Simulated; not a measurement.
**A series of single points on Al**

System: Al (4 atoms in the cell).
Method: DFT LDA+D3(BJ), scalar-relativistic, plane waves, PAW, PAW set soft_1, no spin polarisation.

The 8 runs differ only in the geometry, by a shift of atoms along one path in a fixed cell. The shift s is measured from run 5: Al2 moves along the Cartesian direction (0.00, 1.00, 0.00). The structure derives from a Materials Project entry.

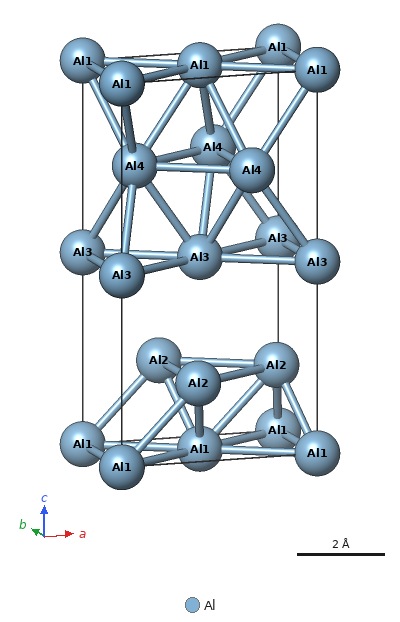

Figure 1. The structure of run 5 (ball-and-stick view of the cell 2 times as large as that of the calculation, set on its symmetry axes, seen slightly off an axis; atoms are numbered from 1 in the order of the input).

**Input of run 5**
```yaml
crystal:
  lattice:
    - [2.7749349731, 0.0, 0.0]
    - [-1.3874674866, 2.4031641806, 0.0]
    - [0.0, 0.0, 9.1065785902]
  atoms:
    - { symbol: Al, position: [0.0, 0.0, 0.0] }
    - { symbol: Al, position: [0.3907576247, 0.7815152493, 0.2045383597] }
    - { symbol: Al, position: [0.0, 0.0, 0.5] }
    - { symbol: Al, position: [0.6666666667, 0.3333333333, 0.75] }
basis:
  ecutwfc: 420
kpoints:
  mp_grid: { grid: [18, 18, 6] }
hamiltonian:
  xc: lda
  pseudopotentials: { kind: paw, paw: { folder: soft_1 } }
  dispersion: d3bj
scf:
  occupations: { method: gaussian, width: 0.15 }
output:
  forces: true
  stress: true
  eigenvalues: true
```

Command:
```bash
dft run input.yaml --threads 4 --pin off --max-ram 8192MiB --backend cpu --events-out ev --progress --plain --runs-dir out
```

Lattice vectors (Å) and fractional positions of run 5:
```
   2.774935    0.000000    0.000000
  -1.387467    2.403164    0.000000
   0.000000    0.000000    9.106579
Al  0.000000  0.000000  0.000000
Al  0.390758  0.781515  0.204538
Al  0.000000  0.000000  0.500000
Al  0.666667  0.333333  0.750000
```

Run 6 differs from it as follows:
```diff
-    - { symbol: Al, position: [0.3907576247, 0.7815152493, 0.2045383597] }
+    - { symbol: Al, position: [0.4194697703, 0.8389395406, 0.2045383597] }
```

**Results, with one run withheld**

```tsv
run	shift s of Al2 (Å)	free energy per atom, from the lowest run given (meV)	pressure (GPa)	force along the path (eV/Å)
1	−0.6900	71.84	6.29	1.610
2	−0.5520	26.65	5.30	1.012
3	−0.4140	1.48	4.74	0.459
4	−0.1380	0.00	4.71	−0.331
5	0.0000	15.04	5.04	−0.516
6	0.1380	?	?	?
7	0.2760	51.79	5.85	−0.463
8	0.4140	64.71	6.12	−0.274
```

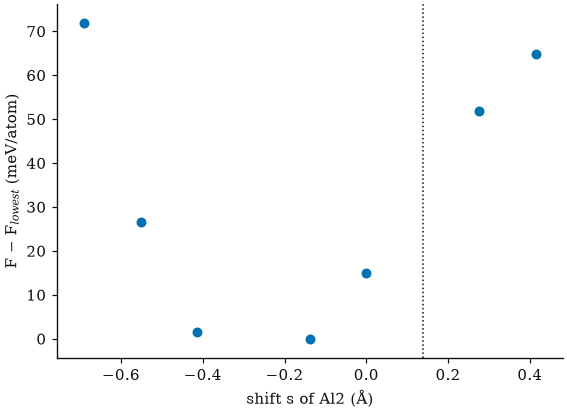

Figure 2. Free energy per atom of the runs given; the dotted line marks run 6.

What should run 6 give?

A cubic polynomial in the coordinate, fitted to the 7 runs given, misses them by at most 0.63 meV per atom. With x = s + 0.1577, it reads F = −0.99322 + 69.591 x + 239.89 x² − 279.87 x³ (meV per atom). At run 6 it gives 33.32 meV per atom, and the run itself gives 33.91. The slope of the fit gives a force −dF/ds of −0.552 eV/Å along the path (summed over the atoms that move), and the printed forces give −0.554 eV/Å. The fit has its minimum at s = −0.2776 Å. So low a polynomial doesn't follow these energies more closely.

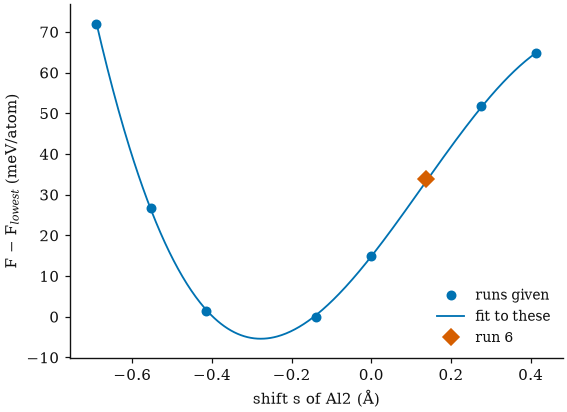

Figure 3. The fit and the withheld run.

**Output, shortened to warnings, some set-up lines, iterations and results (run 6)**
```
Warning: [file] the record states the generating functional pbe (its physics header spells it `PBE`), which answers neither for hamiltonian.xc's functional nor for the lda family's — results may be inconsistent (PPs are generated against a specific XC)
Warning: the engine holds no damping parameters fitted to this dispersion correction and functional, so the run takes those fitted to pbe (hamiltonian.dispersion, under Limitations)
Basis set: ecut = 420 eV, 1195 PW (Γ)
Symmetry: 2 space group operations
k-points: 524 of 1944 (time reversal used)
Initial density: superposition of atomic densities (chi_scale 0.1, normalization cell)
[...]
SCF iter   1: F=—  HF=-2052.728897 eV  |F-HF|=—  |Δ(HF+E_count)|=         —  Δρ=3.01e-2  dr2=2.28e0  ethr=3.10e-3  ⟨swp⟩=6.3  Hψ=41834  notcnv=0
SCF iter   2: F=—  HF=-2052.396878 eV  |F-HF|=—  |Δ(HF+E_count)|=   3.32e-1  Δρ=1.95e-2  dr2=1.23e0  ethr=3.10e-3  ⟨swp⟩=1.0  Hψ=9454  notcnv=0  defer=5
SCF iter   3: F=—  HF=-2052.264923 eV  |F-HF|=—  |Δ(HF+E_count)|=   1.32e-1  Δρ=9.61e-3  dr2=9.32e-1  ethr=3.10e-3  ⟨swp⟩=2.8  Hψ=10650  notcnv=0  defer=51
SCF iter   4: F=—  HF=-2052.174732 eV  |F-HF|=—  |Δ(HF+E_count)|=   9.02e-2  Δρ=2.03e-3  dr2=3.01e-2  ethr=3.10e-3  ⟨swp⟩=1.5  Hψ=9081  notcnv=0  defer=99
SCF iter   5: F=—  HF=-2052.173540 eV  |F-HF|=—  |Δ(HF+E_count)|=   1.19e-3  Δρ=1.30e-3  dr2=1.57e-2  ethr=2.51e-4  ⟨swp⟩=1.6  Hψ=6455  notcnv=0  defer=133
SCF iter   6: F=—  HF=-2052.172071 eV  |F-HF|=—  |Δ(HF+E_count)|=   1.47e-3  Δρ=3.27e-4  dr2=7.72e-5  ethr=1.30e-4  ⟨swp⟩=1.3  Hψ=5586  notcnv=0  defer=134
SCF iter   7: F=—  HF=-2052.172066 eV  |F-HF|=—  |Δ(HF+E_count)|=   4.51e-6  Δρ=9.74e-5  dr2=3.49e-6  ethr=6.43e-7  ⟨swp⟩=2.2  Hψ=7497  notcnv=0  defer=137
SCF iter   8: F=—  HF=-2052.172068 eV  |F-HF|=—  |Δ(HF+E_count)|=   1.82e-6  Δρ=2.60e-5  dr2=3.63e-7  ethr=2.90e-8  ⟨swp⟩=2.0  Hψ=7567  notcnv=0  defer=137
SCF iter   9: F=-2052.172068 eV  HF=-2052.172068 eV  |F-HF|=3.34e-8  |Δ(HF+E_count)|=   7.60e-8  Δρ=5.15e-6  dr2=3.71e-8  ethr=8.33e-10  ⟨swp⟩=6.2  Hψ=26431  notcnv=0
SCF 1 converged in 9 iterations: F = -2052.172068 eV  dr2 = 3.71e-8
SCF converged after 9 iterations
Free energy (F): -2052.172068 eV
Harris-Foulkes:  -2052.172068 eV  (|F-HF|=3.34e-8)
Internal energy: -2052.157271 eV  (E = F + TS)
E sigma→0 (E₀):  -2052.164670 eV
Entropy (-TS):   -0.014797 eV (-3.699 meV/atom)
Fermi energy:    8.550699 eV
--- Per-component energies (eV) ---
  E_band       = 46.788281
  E_kinetic    = 96.899054
  E_local      = 32.142704  (includes V_loc(G=0)·N_el)
  E_nonlocal   = 44.645406
  E_hartree    = 5.412533
  E_xc         = -152.512763
  E_vxc        = -121.539037  (∫ρ·V_xc dr)
  E_paw        = -1781.821548  (= ΣΔE_a)
  E_vpaw       = -16.184158  (= ΣTr[D̂ρ^β])
  E_aug_tail   = -0.000017  (compensation charges beyond the density's cutoff)
  E_ewald      = -295.675953
  E_disp       = -1.469554  (pairwise vdW)
  E_core_change = 0.222866  (= ΣΔE_core)
  E_smearing   = -0.014797  (= −TS)
  E_closure    = 0.000000  (closes the sum)
  Σ components = -2052.172068   (vs F -2052.172068, Δ=0.00e0)
--- Forces (eV/Å), atoms counted from 1 ---
  atom   1  Al    -0.00000000     0.47658269    -2.85349264
  atom   2  Al     0.00000000    -0.55442114     3.45017606
  atom   3  Al    -0.00000000     0.02158917    -0.63780646
  atom   4  Al    -0.00000000     0.05624849     0.04110131
  max |Σ_I F_I| component: 2.17e-5 eV/Å
--- Stress (GPa, compression-positive) ---
        5.574376       0.000000       0.000000
        0.000000       0.715514      -2.373912
        0.000000      -2.373912      10.088872
  P = ⅓ Tr σ = 5.4596 GPa (54.596 kbar)
```

Notes on the run: the PAW datasets were made with another functional; the dispersion correction has no parameters fitted for this combination and takes those fitted for PBE.

Cost: 8 timed runs behind this (LDA+D3(BJ) single point; inputs of 4 atoms) took 11 to 15 s of wall time each (median 11 s), on 4 threads of Arm Neoverse V1. The hosts were shared with other jobs. The program was a development build.
